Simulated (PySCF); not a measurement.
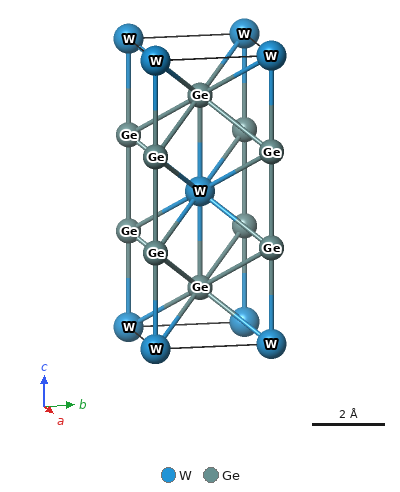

**Figure 1.** The structure as given in the input (ball-and-stick view of the cell 2 times as large as that of the calculation, set on its symmetry axes, seen slightly off an axis).

**Ge₂W: tune calculation**

System: Ge₂W (I4/mmm, 3 atoms in the cell).
Method: Kohn-Sham DFT of a periodic cell in Gaussian orbitals, PBEsol, DZVP-MOLOPT-SR/GTH-PBE, no spin polarisation (PySCF 2.14.0).

The structure derives from an entry of the Crystallography Open Database. It belongs to a series of runs on one base structure; here: symmetry = True.

### Input file
```python
import json
import numpy as np
from pyscf.pbc import gto, scf, dft, df

cell = gto.Cell()
cell.basis = {'Ge': 'DZVP-MOLOPT-SR-GTH-q4', 'W': 'DZVP-MOLOPT-SR-GTH-q14'}
cell.pseudo = {'Ge': 'GTH-PBE-q4', 'W': 'GTH-PBE-q14'}
cell.fromfile('Ge2W.xyz')
cell.ke_cutoff = 80  # hartree
cell.exp_to_discard = 0.02
cell.precision = 1e-08
cell.space_group_symmetry = True
cell.symmorphic = False
cell.max_memory = 26880  # MB
cell.verbose = 4
cell.build()

res = {}
kpts = cell.make_kpts([2, 2, 2], space_group_symmetry=True, time_reversal_symmetry=True)
cell.space_group_symmetry = False  # the mesh holds the operations; no search on the supercells of the integral code
mf = dft.KRKS(cell, kpts, xc='pbesol')
mf = mf.multigrid_numint()
mf = mf.smearing(sigma=0.00183747, method='fermi')  # hartree
mf.conv_tol = 1e-07
mf.max_cycle = 60

mf.kernel()
res.update(converged=bool(mf.converged), e_tot=mf.e_tot, nelec=cell.nelectron, nao=cell.nao, mesh=list(map(int, cell.mesh)), a=cell.lattice_vectors().tolist(), coords=cell.atom_coords().tolist(),
           mo_energy=[np.real(x).tolist() for x in mf.mo_energy], mo_occ=[np.real(x).tolist() for x in mf.mo_occ])
res.update(e_free=mf.e_free, e_zero=mf.e_zero)
res.update(kpts=kpts.kpts_scaled_ibz.tolist(), weights=kpts.weights_ibz.tolist())
res['parts'] = {k: float(np.real(v)) for k, v in mf.scf_summary.items() if np.isscalar(v)}
json.dump(res, open('results.json', 'w'))
if not mf.converged:
    raise SystemExit('SCF not converged')

print('levels (eV)')
for i, kp in enumerate(res['kpts'][:40]):
    print('k %7.4f %7.4f %7.4f  ' % tuple(kp), ' '.join('%.3f' % (x * 27.211386) for x in res['mo_energy'][i][:16]))

mf = mf.to_khf()  # unfold to the whole mesh
kpts = mf.kpts
# Mulliken populations
dm, s = np.asarray(mf.make_rdm1()), np.asarray(mf.get_ovlp())
sites = cell.aoslice_by_atom()[:, 2:]
tot = np.einsum('kij,kji->i', dm, s).real / len(kpts)
res['mulliken'] = [cell.atom_charge(i) - tot[a0:a1].sum() for i, (a0, a1) in enumerate(sites)]
print('Mulliken charges', np.round(res['mulliken'], 5))
res['meta_lowdin'] = mf.mulliken_meta()[1].tolist()
res['done'] = True
json.dump(res, open('results.json', 'w'))
```

### File Ge2W.xyz
```
3
Lattice="-1.6600000000 1.6600000000 4.0960000000 1.6600000000 -1.6600000000 4.0960000000 1.6600000000 1.6600000000 -4.0960000000" Properties=species:S:1:pos:R:3 pbc="T T T"
W      0.0000000000      0.0000000000      0.0000000000
Ge     0.0000000000      0.0000000000      5.4616064000
Ge     0.0000000000      0.0000000000      2.7303936000
```

Launch command:
```bash
OMP_NUM_THREADS=1 python -u run.py > log
```

### The program's output
```
Discarded 0 diffused primitive functions, 0 contracted functions
time reversal: False
k-points in IBZ                         weights
  0:  0.000000,  0.000000,  0.000000    1/8
  1:  0.500000, -0.000000,  0.500000    4/8
  2:  0.500000,  0.500000,  0.000000    2/8
  3:  0.500000,  0.500000,  0.500000    1/8

******** <class 'pyscf.pbc.scf.smearing.SmearingKsymAdaptedKRKS'> ********
method = SmearingKsymAdaptedKRKS
initial guess = minao
damping factor = 0
level_shift factor = 0
DIIS = <class 'pyscf.scf.diis.CDIIS'>
diis_start_cycle = 1
diis_space = 8
diis_damp = 0
SCF conv_tol = 1e-07
SCF conv_tol_grad = None
SCF max_cycles = 60
direct_scf = True
direct_scf_tol = 1e-13

******** PBC SCF flags ********
N kpts (BZ) = 8
N kpts (IBZ) = 4
Exchange divergence treatment (exxdiv) = ewald
    madelung (= occupied orbital energy shift) = 0.2081356320439574
    Total energy shift due to Ewald probe charge = -1/2 * Nelec*madelung = -2.28949195248
DF object = <pyscf.pbc.df.fft.FFTDF object>
XC functionals = pbesol
small_rho_cutoff = 0
Uniform grid, mesh = [37 37 37]
Set gradient conv threshold to 0.000316228
nelec by numeric integration = 22.0043481620151
init E= -75.377537103643
    sigma = 0.00183747  Optimized mu = 0.645689773993  entropy = 0.693967471015
nelec by numeric integration = 21.999999999769592
    Total E(T) = -75.751760295629  Free energy = -75.7530354400379  E0 = -75.7523978678334
cycle= 1 E= -75.751760295629  delta_E= -0.374  |g|= 1.66  |ddm|= 10.1
    sigma = 0.00183747  Optimized mu = 0.434648548613  entropy = 0.0763471773507
nelec by numeric integration = 22.000000000170413
    Total E(T) = -74.1103195368486  Free energy = -74.1104598224965  E0 = -74.1103896796725
cycle= 2 E= -74.1103195368486  delta_E= 1.64  |g|= 4.38  |ddm|= 12.4
    sigma = 0.00183747  Optimized mu = 0.580198303438  entropy = 0.00514800336061
nelec by numeric integration = 21.999999999886754
    Total E(T) = -75.9852984528876  Free energy = -75.9853079121894  E0 = -75.9853031825385
cycle= 3 E= -75.9852984528876  delta_E= -1.87  |g|= 0.0937  |ddm|= 8.64
    sigma = 0.00183747  Optimized mu = 0.581069157602  entropy = 0.0114136457565
nelec by numeric integration = 21.999999999879837
    Total E(T) = -75.9860153427148  Free energy = -75.9860363149465  E0 = -75.9860258288306
cycle= 4 E= -75.9860153427148  delta_E= -0.000717  |g|= 0.0177  |ddm|= 0.216
    sigma = 0.00183747  Optimized mu = 0.582019474721  entropy = 0.0087773941161
nelec by numeric integration = 21.99999999987879
    Total E(T) = -75.986047841823  Free energy = -75.9860639700213  E0 = -75.9860559059222
cycle= 5 E= -75.986047841823  delta_E= -3.25e-05  |g|= 0.00267  |ddm|= 0.0395
    sigma = 0.00183747  Optimized mu = 0.582085408646  entropy = 0.00897993659627
nelec by numeric integration = 21.999999999878536
    Total E(T) = -75.9860480432728  Free energy = -75.9860645436369  E0 = -75.9860562934549
cycle= 6 E= -75.9860480432728  delta_E= -2.01e-07  |g|= 0.00134  |ddm|= 0.00895
    sigma = 0.00183747  Optimized mu = 0.58213783633  entropy = 0.00891441182017
nelec by numeric integration = 21.99999999987849
    Total E(T) = -75.9860483465159  Free energy = -75.9860647264802  E0 = -75.9860565364981
cycle= 7 E= -75.9860483465159  delta_E= -3.03e-07  |g|= 3.4e-05  |ddm|= 0.00354
    sigma = 0.00183747  Optimized mu = 0.582136164444  entropy = 0.00891138748697
nelec by numeric integration = 21.99999999987849
    Total E(T) = -75.9860483522135  Free energy = -75.9860647266207  E0 = -75.9860565394171
cycle= 8 E= -75.9860483522135  delta_E= -5.7e-09  |g|= 1.85e-06  |ddm|= 0.000138
    sigma = 0.00183747  Optimized mu = 0.582136401607  entropy = 0.00891135805312
nelec by numeric integration = 21.999999999878483
    Total E(T) = -75.9860483522676  Free energy = -75.9860647266207  E0 = -75.9860565394442
Extra cycle  E= -75.9860483522676  delta_E= -5.41e-11  |g|= 3.68e-06  |ddm|= 1.4e-05
converged SCF energy = -75.9860483522676
levels (eV)
k  0.0000  0.0000  0.0000   -58.047 -22.899 -22.898 -22.675 1.005 8.844 10.259 12.446 12.695 12.695 16.159 17.226 18.678 18.678 19.560 20.649
k  0.5000 -0.0000  0.5000   -58.042 -23.054 -22.884 -22.663 4.817 4.959 9.781 10.436 12.929 12.954 15.466 17.755 18.234 18.625 18.787 21.755
k  0.5000  0.5000  0.0000   -58.038 -23.033 -23.030 -22.645 5.453 8.487 8.670 9.360 10.567 12.507 13.774 17.670 17.927 18.082 19.173 19.430
k  0.5000  0.5000  0.5000   -58.047 -22.900 -22.900 -22.687 2.872 4.272 12.136 13.213 14.342 14.342 15.107 15.107 16.223 18.043 19.068 23.725
Mulliken charges [ 0.33052 -0.16526 -0.16526]
 ** Mulliken pop on meta-lowdin orthogonal AOs **
 ** Mulliken pop  **
pop of  0 W 5s            1.99553
pop of  0 W 6s            0.74753
pop of  0 W 7s            0.00083
pop of  0 W 5px           1.99946
pop of  0 W 5py           1.99946
pop of  0 W 5pz           1.99922
pop of  0 W 6px           0.01995
pop of  0 W 6py           0.01995
pop of  0 W 6pz           0.00613
pop of  0 W 5dxy          0.94486
pop of  0 W 5dyz          1.33136
pop of  0 W 5dz^2         0.91322
pop of  0 W 5dxz          1.33136
pop of  0 W 5dx2-y2       0.81023
pop of  0 W 6dxy          0.00090
pop of  0 W 6dyz          0.00289
pop of  0 W 6dz^2         0.00296
pop of  0 W 6dxz          0.00289
pop of  0 W 6dx2-y2       0.00629
pop of  0 W 5f-3          0.00137
pop of  0 W 5f-2          0.00113
pop of  0 W 5f-1          0.00124
pop of  0 W 5f+0          0.00099
pop of  0 W 5f+1          0.00124
pop of  0 W 5f+2          0.00028
pop of  0 W 5f+3          0.00137
pop of  1 Ge 4s           1.42792
pop of  1 Ge 5s           0.00345
pop of  1 Ge 4px          0.82728
pop of  1 Ge 4py          0.82728
pop of  1 Ge 4pz          0.75272
pop of  1 Ge 5px          0.01745
pop of  1 Ge 5py          0.01745
pop of  1 Ge 5pz          0.00923
pop of  1 Ge 4dxy         0.00964
pop of  1 Ge 4dyz         0.01175
pop of  1 Ge 4dz^2        0.00666
pop of  1 Ge 4dxz         0.01175
pop of  1 Ge 4dx2-y2      0.00612
pop of  2 Ge 4s           1.42792
pop of  2 Ge 5s           0.00345
pop of  2 Ge 4px          0.82728
pop of  2 Ge 4py          0.82728
pop of  2 Ge 4pz          0.75272
pop of  2 Ge 5px          0.01745
pop of  2 Ge 5py          0.01745
pop of  2 Ge 5pz          0.00923
pop of  2 Ge 4dxy         0.00964
pop of  2 Ge 4dyz         0.01175
pop of  2 Ge 4dz^2        0.00666
pop of  2 Ge 4dxz         0.01175
pop of  2 Ge 4dx2-y2      0.00612
 ** Mulliken atomic charges  **
charge of    0W =     -0.14263
charge of    1Ge =      0.07131
charge of    2Ge =      0.07131
```

### Key numbers

```csv
quantity,value
outcome,converged
space group (tolerance 0.01 Å),I4/mmm (139)
electrons treated,22
free energy,−2067.6862 eV
total energy,−2067.6857 eV
Fermi energy of the self-consistent step,15.841 eV
gap on the k-point mesh,none (metallic)
hardware,"1 thread of Arm Neoverse N1, 90 GiB of memory available, host not shared"
wall time,11 min
peak memory,0.79 GiB
```

Points of doubt noted for this run: coarse mesh; density mesh low for hard elements. Spin–orbit coupling is left out, which matters for W. The k-point mesh is coarse for a cell of this size, so the results may not be converged.
